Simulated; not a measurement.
# Geometry relaxation of CCl$_{2}$Na (charge −1)

CCl$_{2}$Na, charge −1, computed with RKS PBE0-D4/def2-TZVPD.

Figures and captions count atoms from 1; the log counts them from 0 in places.

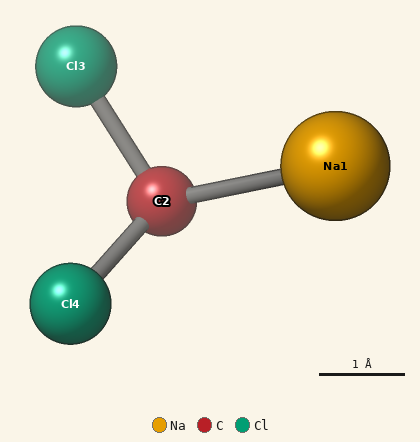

Fig. 1: The structure as given in the input (ball-and-stick view, seen at a tilt; atoms are numbered from 1 in the order of the input). Sticks mark near contacts. Bond lengths as drawn: C–Cl 1.89 Å and C–Na 2.44 Å.

Input:
```yaml
crystal:
  periodic: [false, false, false]
  atoms:
    - {symbol: Na, position_ang: [-2.168495, -0.002786, -0.326920]}
    - {symbol: C, position_ang: [0.262276, -0.212119, -0.468670]}
    - {symbol: Cl, position_ang: [0.868335, -1.268885, 0.972937]}
    - {symbol: Cl, position_ang: [1.037884, 1.483791, -0.177348]}
basis:
  gaussian: {orbitals: def2-TZVPD}
total_charge: -1
hamiltonian: {xc: pbe0, dispersion: d4}
relax: {f_tol: 0.005, max_steps: 200}
```

Launched with:
```bash
dft run in.yaml --threads 2 --pin off --events-out ev --progress --plain --max-ram 4352MiB
```

What the program printed:
```
Functional definition: PBE0
  name "PBE0"
  cite "Adamo & Barone, J. Chem. Phys. 110, 6158 (1999) doi:10.1063/1.478522"
  cite "Perdew, Burke & Ernzerhof, Phys. Rev. Lett. 77, 3865 (1996) doi:10.1103/PhysRevLett.77.3865"
  parent pbe
  parameter a = 0.25
  parameter kappa = 0.804
  parameter beta = 0.06672455060314922
  exchange = (1 - a)*pbe_x(kappa = kappa, mu = beta*pi^2/3) + a*exact_x
  correlation = pbe_c(beta = beta)
1120 factors; their error is unknown
mean field evaluation 1: about -30481.3517 eV, gradient 2.9e1 eV
mean field evaluation 2: about -30474.0530 eV, gradient 6.0e1 eV
mean field evaluation 4: about -30485.7006 eV, gradient 3.5e0 eV
mean field evaluation 8: about -30485.7634 eV, gradient 3.5e-1 eV
mean field evaluation 16: about -30485.8487 eV, gradient 1.3e-3 eV
mean field -30485.84865633 eV, -1120.3342740696 hartree, gradient 2.1e-5 eV, S^2 0.000000; 0 other end points of the search recorded, 0 dependent functions left out
the calculation of the forces begins
reference -30485.84871833 eV, -1120.3342763482 hartree; 26, 26 occupied and 138, 138 virtual orbitals, 1120 factors
relax step   1: F+E_penalty+E_count = -30485.94848585 eV  Δ(F+E_penalty+E_count) = +0.000e0 eV  max|allowed force component| = 4.903e-1 eV/Å  Δτ_max = 0.0000 Å  (34 SCF iters, accepted)
these checks for a lower state are left out or cut short: starts, cluster_reference, orbital_swaps, neighbouring_geometries, increment
1120 factors; their error is unknown
mean field -30485.86341534 eV, -1120.3348164533 hartree, gradient 1.9e-5 eV, S^2 0.000000; 0 other end points of the search recorded, 0 dependent functions left out
the calculation of the forces begins
reference -30485.86347758 eV, -1120.3348187406 hartree; 26, 26 occupied and 138, 138 virtual orbitals, 1120 factors
relax step   2: F+E_penalty+E_count = -30485.96357703 eV  Δ(F+E_penalty+E_count) = -1.509e-2 eV  max|allowed force component| = 3.858e-1 eV/Å  Δτ_max = 0.0259 Å  (36 SCF iters, accepted)
these checks for a lower state are left out or cut short: starts, cluster_reference, orbital_swaps, neighbouring_geometries, increment
1120 factors; their error is unknown
mean field evaluation 32: about -30485.8765 eV, gradient 5.9e-5 eV
mean field -30485.87653789 eV, -1120.3352986982 hartree, gradient 2.0e-5 eV, S^2 0.000000; 0 other end points of the search recorded, 0 dependent functions left out
the calculation of the forces begins
reference -30485.87660015 eV, -1120.3353009860 hartree; 26, 26 occupied and 138, 138 virtual orbitals, 1120 factors
relax step   3: F+E_penalty+E_count = -30485.97686736 eV  Δ(F+E_penalty+E_count) = -1.329e-2 eV  max|allowed force component| = 1.093e-1 eV/Å  Δτ_max = 0.0209 Å  (35 SCF iters, accepted)
these checks for a lower state are left out or cut short: starts, cluster_reference, orbital_swaps, neighbouring_geometries, increment
1120 factors; their error is unknown
mean field -30485.88065512 eV, -1120.3354500036 hartree, gradient 2.4e-5 eV, S^2 0.000000; 0 other end points of the search recorded, 0 dependent functions left out
the calculation of the forces begins
reference -30485.88071741 eV, -1120.3354522926 hartree; 26, 26 occupied and 138, 138 virtual orbitals, 1120 factors
relax step   4: F+E_penalty+E_count = -30485.98099251 eV  Δ(F+E_penalty+E_count) = -4.125e-3 eV  max|allowed force component| = 3.594e-2 eV/Å  Δτ_max = 0.0292 Å  (34 SCF iters, accepted)
these checks for a lower state are left out or cut short: starts, cluster_reference, orbital_swaps, neighbouring_geometries, increment
1120 factors; their error is unknown
mean field -30485.88222434 eV, -1120.3355076715 hartree, gradient 1.2e-5 eV, S^2 0.000000; 0 other end points of the search recorded, 0 dependent functions left out
the calculation of the forces begins
reference -30485.88228652 eV, -1120.3355099564 hartree; 26, 26 occupied and 138, 138 virtual orbitals, 1120 factors
relax step   5: F+E_penalty+E_count = -30485.98257175 eV  Δ(F+E_penalty+E_count) = -1.579e-3 eV  max|allowed force component| = 1.740e-2 eV/Å  Δτ_max = 0.0414 Å  (36 SCF iters, accepted)
these checks for a lower state are left out or cut short: starts, cluster_reference, orbital_swaps, neighbouring_geometries, increment
1120 factors; their error is unknown
mean field -30485.88232995 eV, -1120.3355115525 hartree, gradient 2.3e-5 eV, S^2 0.000000; 0 other end points of the search recorded, 0 dependent functions left out
the calculation of the forces begins
reference -30485.88239208 eV, -1120.3355138356 hartree; 26, 26 occupied and 138, 138 virtual orbitals, 1120 factors
relax step   6: F+E_penalty+E_count = -30485.98265684 eV  Δ(F+E_penalty+E_count) = -8.509e-5 eV  max|allowed force component| = 7.877e-4 eV/Å  Δτ_max = 0.0067 Å  (37 SCF iters, accepted)
1120 factors; their error is unknown
mean field evaluation 64: about -30485.7560 eV, gradient 3.2e0 eV
```

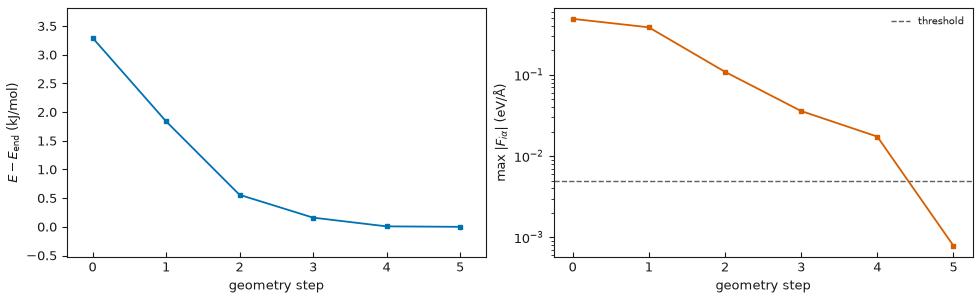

Fig. 2: Progress of the relaxation, step by step (the first geometry is step 0 here and step 1 in the log).

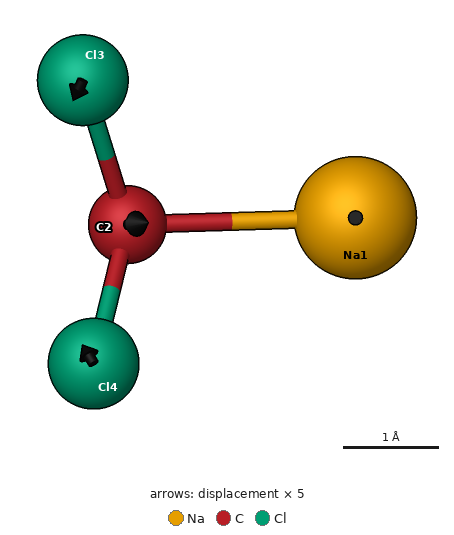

Fig. 3: The starting structure with the displacements as black arrows, magnified 5 times (ball-and-stick view, seen at a tilt). The two geometries are laid on each other by the best rigid fit. The atom that moves furthest after the best rigid fit is C2 (0.077 Å). Largest moves by element: C 0.077 Å, Cl 0.052 Å, Na 0.027 Å. Among the contacts that change: C2–Cl3 1.887 → 1.826 Å, Na1–C2 2.444 → 2.419 Å. Among the angles that change: Na1–C2–Cl3 108.8° → 112.4°. The energy falls by 3.30 kJ/mol in 5 geometry steps. The largest force component goes from 0.49 to 0.00079 eV/Å. (Atoms are counted from 1 in the order of the input.)

```
mean field -30485.88232995 eV, -1120.3355115525 hartree, gradient 2.4e-5 eV, S^2 0.000000; 1 other end points of the search recorded, 0 dependent functions left out
the calculation of the forces begins
reference -30485.88239208 eV, -1120.3355138356 hartree; 26, 26 occupied and 138, 138 virtual orbitals, 1120 factors
Total energy: -30485.98271897 eV, -1120.3392007809 hartree
Atom 0 at    -2.176494    -0.012335    -0.350707 Å, force     0.000788    -0.000001     0.000128 eV/Å
Atom 1 at     0.235528    -0.182922    -0.402963 Å, force     0.000259     0.000203     0.000516 eV/Å
Atom 2 at     0.888068    -1.239120     0.935435 Å, force    -0.000563    -0.000668    -0.000085 eV/Å
Atom 3 at     1.052897     1.434378    -0.181766 Å, force    -0.000483     0.000466    -0.000558 eV/Å
Dipole moment:     0.849296     0.000230     0.125860 e Å
```

Trajectory as extended XYZ (Å, eV, eV/Å), 6 frames, from step=1 to step=6:
```
4
Properties=species:S:1:pos:R:3:forces:R:3 step=1 energy=-30485.94849
Na   -2.1685   -0.0028   -0.3269    0.0775  -0.0029   0.0047
C     0.2623   -0.2121   -0.4687    0.2848   0.1570   0.4174
Cl    0.8683   -1.2689    0.9729   -0.1557   0.3361  -0.3837
Cl    1.0379    1.4838   -0.1773   -0.2066  -0.4903  -0.0384
4
Properties=species:S:1:pos:R:3:forces:R:3 step=2 energy=-30485.96358
Na   -2.1435   -0.0015   -0.3201   -0.0098  -0.0023  -0.0070
C     0.2592   -0.2153   -0.4768    0.2846   0.1439   0.3858
Cl    0.8587   -1.2468    0.9648   -0.1239   0.1472  -0.2804
Cl    1.0257    1.4636   -0.1678   -0.1508  -0.2887  -0.0984
4
Properties=species:S:1:pos:R:3:forces:R:3 step=3 energy=-30485.97687
Na   -2.1322   -0.0021   -0.3197   -0.0471  -0.0077  -0.0253
C     0.2657   -0.2080   -0.4584    0.0340   0.0437   0.1093
Cl    0.8505   -1.2386    0.9505    0.0088   0.0183  -0.0572
Cl    1.0160    1.4486   -0.1724    0.0043  -0.0544  -0.0269
4
Properties=species:S:1:pos:R:3:forces:R:3 step=4 energy=-30485.98099
Na   -2.1569   -0.0065   -0.3340   -0.0084  -0.0069  -0.0178
C     0.2554   -0.1969   -0.4333   -0.0297   0.0169   0.0359
Cl    0.8683   -1.2364    0.9428    0.0183  -0.0161  -0.0044
Cl    1.0332    1.4398   -0.1755    0.0197   0.0061  -0.0137
4
Properties=species:S:1:pos:R:3:forces:R:3 step=5 energy=-30485.98257
Na   -2.1828   -0.0128   -0.3529    0.0174  -0.0002   0.0020
C     0.2350   -0.1819   -0.4006   -0.0064   0.0012   0.0017
Cl    0.8915   -1.2382    0.9349   -0.0059  -0.0074   0.0010
Cl    1.0562    1.4330   -0.1814   -0.0051   0.0064  -0.0048
4
Properties=species:S:1:pos:R:3:forces:R:3 step=6 energy=-30485.98266
Na   -2.1765   -0.0123   -0.3507    0.0008   0.0000   0.0001
C     0.2355   -0.1829   -0.4030    0.0003   0.0002   0.0005
Cl    0.8881   -1.2391    0.9354   -0.0006  -0.0007  -0.0001
Cl    1.0529    1.4344   -0.1818   -0.0005   0.0005  -0.0006
```

Summary:

- outcome: converged
- total energy: −30485.9827 eV
- mean-field energy: −30485.8824 eV
- dispersion energy: −0.1003 eV
- SCF solution under orbital rotations: stable
- largest force (length of the vector) at the end: 0.001 eV/Å
- hardware: 2 threads of Intel Xeon @ 2.50GHz, 11 GiB of memory available, shared host
- wall time: 30 s (CPU time 58 s)
- peak memory: 0.42 GiB
